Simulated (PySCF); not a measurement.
**wB97M-V/def2-SVPD run of C2H2BrN (bromoacetonitrile)**

What is the energy change on altering one bond length of C2H2BrN (bromoacetonitrile) at wB97M-V/def2-SVPD? Input form: a Python script.

The results are computed with PySCF 2.14.0.

2 further runs of the same task are left out: 2 set aside as unsound or not needed.

## 1. The system as given

The species is C2H2BrN (6 atoms), meant as a singlet with charge 0. SMILES: `N#CCBr`. The shape is that of a PBE0-D4/def2-TZVP optimisation.

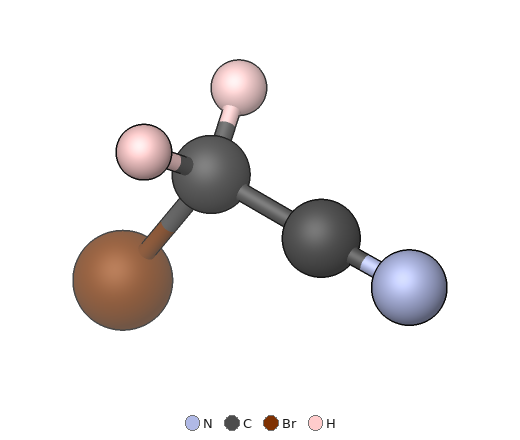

The structure, seen from a chosen angle (nitrogen light blue, carbon dark grey, bromine brown, hydrogen pink).

## 2. The energy at wB97M-V/def2-SVPD

The input, input.py:

```python
from pyscf import gto, dft

mol = gto.M(
    atom='''
N      0.880990    -3.698383     1.580189
C      0.515706    -1.710202     0.786693
C      0.097321     0.803889    -0.188217
Br    -2.941737     0.954690    -2.233278
H      1.665983     1.384035    -1.385169
H     -0.138706     2.145217     1.352666
''',
    basis='def2-svpd',
    max_memory=1860,
    verbose=3,
    unit='bohr',
)

myscf = dft.RKS(mol, xc='wb97m-v')
myscf.grids.level = 5
myscf.nlcgrids.level = 1
myscf.conv_tol = 1e-10
myscf.kernel()
if not myscf.converged:
    myscf = myscf.newton().run(myscf.mo_coeff, myscf.mo_occ)

etot = myscf.e_tot
print(f'total energy: {etot:.8f} hartree')
```

On the command line:

```console
OMP_NUM_THREADS=1 python input.py
```

Log:

```text
converged SCF energy = -2705.70461642031
total energy: -2705.70461642 hartree
```

Run time: 87 s. Hardware: 1 thread of Intel Xeon Platinum 8488C (Sapphire Rapids), shared host; peak memory 0.71 GiB.

## 3. The distorted shape

The input, input.py:

```python
from pyscf import gto, dft

molecule = gto.M(
    atom='''
N        0.576900      -2.622301       1.094150
C        0.383600      -1.570201       0.674250
C        0.051500       0.425400      -0.099600
Br      -1.556700       0.505200      -1.181800
H        0.881600       0.732400      -0.733000
H       -0.073400       1.135200       0.715800
''',
    verbose=4,
    basis='def2-svpd',
    max_memory=1860,
)

ks = dft.RKS(molecule, xc='wb97m-v')
ks.conv_tol = 1e-10
ks.nlcgrids.level = 1
ks.grids.level = 5
ks.kernel()
if not ks.converged:
    ks = ks.newton().run(ks.mo_coeff, ks.mo_occ)

etot = ks.e_tot
print(f'total energy: {etot:.8f} hartree')
```

On the command line:

```console
OMP_NUM_THREADS=1 python input.py
```

Log:

```text
PySCF version 2.14.0

[INPUT] num. atoms = 6
[INPUT] num. electrons = 56
[INPUT] charge = 0
[INPUT] spin (= nelec alpha-beta = 2S) = 0
[INPUT] symmetry False subgroup None
[INPUT] Mole.unit = angstrom
[INPUT] Symbol           X                Y                Z      unit          X                Y                Z       unit  Magmom
[INPUT]  1 N      0.576900000000  -2.622301000000   1.094150000000 AA    1.090183001262  -4.955430706173   2.067643839193 Bohr   0.0
[INPUT]  2 C      0.383600000000  -1.570201000000   0.674250000000 AA    0.724898941383  -2.967249850518   1.274147839488 Bohr   0.0
[INPUT]  3 C      0.051500000000   0.425400000000  -0.099600000000 AA    0.097320895415   0.803889493390  -0.188216722007 Bohr   0.0
[INPUT]  4 Br    -1.556700000000   0.505200000000  -1.181800000000 AA   -2.941736658110   0.954689638130  -2.233278334011 Bohr   0.0
[INPUT]  5 H      0.881600000000   0.732400000000  -0.733000000000 AA    1.665982551417   1.384035413631  -1.385169249306 Bohr   0.0
[INPUT]  6 H     -0.073400000000   1.135200000000   0.715800000000 AA   -0.138705897543   2.145217096606   1.352665959964 Bohr   0.0

nuclear repulsion = 179.473347999668
number of shells = 47
number of NR pGTOs = 193
number of NR cGTOs = 117
basis = def2-svpd
ecp = {}

******** <class 'pyscf.dft.rks.RKS'> ********
method = RKS
initial guess = minao
damping factor = 0
level_shift factor = 0
DIIS = <class 'pyscf.scf.diis.CDIIS'>
diis_start_cycle = 1
diis_space = 8
diis_damp = 0
SCF conv_tol = 1e-10
SCF conv_tol_grad = None
SCF max_cycles = 50
direct_scf = True
direct_scf_tol = 1e-13
XC library pyscf.dft.libxc version 7.0.0
    S. Lehtola, C. Steigemann, M. J.T. Oliveira, and M. A.L. Marques.,  SoftwareX 7, 1–5 (2018)
XC functionals = wb97m-v
radial grids:
    Treutler-Ahlrichs [JCP 102, 346 (1995); DOI:10.1063/1.469408] (M4) radial grids

becke partition: Becke, JCP 88, 2547 (1988); DOI:10.1063/1.454033
pruning grids: <function nwchem_prune>
grids dens level: 5
symmetrized grids: False
atomic radii adjust function: <function treutler_atomic_radii_adjust>
** Following is NLC and NLC Grids **
NLC functional = wb97m-v
radial grids:
    Treutler-Ahlrichs [JCP 102, 346 (1995); DOI:10.1063/1.469408] (M4) radial grids

becke partition: Becke, JCP 88, 2547 (1988); DOI:10.1063/1.454033
pruning grids: <function nwchem_prune>
grids dens level: 1
symmetrized grids: False
atomic radii adjust function: <function treutler_atomic_radii_adjust>
small_rho_cutoff = 0
Set gradient conv threshold to 1e-05
Initial guess from minao.
tot grids = 219888
tot grids = 27760
init E= -2704.5337028973
  HOMO = -0.337328810760652  LUMO = -0.0893295140741728  gap/eV = 6.74840
cycle= 1 E= -2705.46984542781  delta_E= -0.936  |g|= 0.639  |ddm|=  2.8
  HOMO = -0.350122497533236  LUMO = -0.170258609229797  gap/eV = 4.89435
cycle= 2 E= -2705.33081542616  delta_E= 0.139  |g|= 1.05  |ddm|= 1.61
  HOMO = -0.415946727910741  LUMO = -0.0667858675045618  gap/eV = 9.50115
cycle= 3 E= -2705.59305185907  delta_E= -0.262  |g|= 0.0858  |ddm|= 1.03
  HOMO = -0.414782681795856  LUMO = -0.0473555079190184  gap/eV = 9.99820
cycle= 4 E= -2705.59462191208  delta_E= -0.00157  |g|= 0.0652  |ddm|= 0.151
  HOMO = -0.414833495212337  LUMO = -0.046475876520411  gap/eV = 10.02352
cycle= 5 E= -2705.59580051863  delta_E= -0.00118  |g|= 0.0127  |ddm|= 0.0798
  HOMO = -0.415725164827386  LUMO = -0.0463334253614027  gap/eV = 10.05166
cycle= 6 E= -2705.59589012377  delta_E= -8.96e-05  |g|= 0.00428  |ddm|= 0.0264
  HOMO = -0.415791922835838  LUMO = -0.0464072803656843  gap/eV = 10.05147
cycle= 7 E= -2705.59590856054  delta_E= -1.84e-05  |g|= 0.000847  |ddm|= 0.0157
  HOMO = -0.415998081119603  LUMO = -0.0464931098909118  gap/eV = 10.05474
cycle= 8 E= -2705.59590942198  delta_E= -8.61e-07  |g|= 0.000305  |ddm|= 0.00353
  HOMO = -0.415992966760197  LUMO = -0.0464981365556323  gap/eV = 10.05447
cycle= 9 E= -2705.59590946907  delta_E= -4.71e-08  |g|= 8.88e-05  |ddm|= 0.000718
  HOMO = -0.415994773430155  LUMO = -0.0464847356142357  gap/eV = 10.05488
cycle= 10 E= -2705.59590947599  delta_E= -6.91e-09  |g|= 3.37e-05  |ddm|= 0.000281
  HOMO = -0.415997057970618  LUMO = -0.046490823561784  gap/eV = 10.05478
cycle= 11 E= -2705.59590947693  delta_E= -9.4e-10  |g|= 1.41e-05  |ddm|= 0.000101
  HOMO = -0.415997027261532  LUMO = -0.0464874964609017  gap/eV = 10.05487
cycle= 12 E= -2705.59590947703  delta_E= -1.06e-10  |g|= 1.05e-05  |ddm|= 3.61e-05
  HOMO = -0.415997086997097  LUMO = -0.0464887010108059  gap/eV = 10.05484
cycle= 13 E= -2705.59590947708  delta_E= -5.28e-11  |g|= 2.3e-06  |ddm|= 2.24e-05
  HOMO = -0.415996986887055  LUMO = -0.0464884651414237  gap/eV = 10.05484
Extra cycle  E= -2705.59590947708  delta_E= 9.09e-13  |g|= 2.62e-06  |ddm|= 6.09e-06
converged SCF energy = -2705.59590947708
total energy: -2705.59590948 hartree
```

It took 99 s on 1 thread of Intel Xeon Platinum 8488C (Sapphire Rapids), shared host; peak memory 0.71 GiB.

## 4. What came out

At wB97M-V/def2-SVPD:

```
                                                         quantity           value
                                        first shape: total energy  -2705.70462 Eh
                                       first shape: dipole moment          3.30 D
                                         first shape: HOMO energy       -11.07 eV
                                         first shape: LUMO energy         0.34 eV
                                       first shape: HOMO–LUMO gap        11.41 eV
                                    distorted shape: total energy  -2705.59591 Eh
                                   distorted shape: dipole moment          4.96 D
                                     distorted shape: HOMO energy       -11.32 eV
                                     distorted shape: LUMO energy        -1.27 eV
                                   distorted shape: HOMO–LUMO gap        10.05 eV
energy change with the C2–C3 bond stretched from 1.444 to 2.166 Å        2.958 eV
```

**Reading.** With the C2–C3 bond stretched from 1.444 to 2.166 Å the energy rises by 2.96 eV (285 kJ/mol). The first shape isn't relaxed at this level, so the change isn't measured from a minimum.
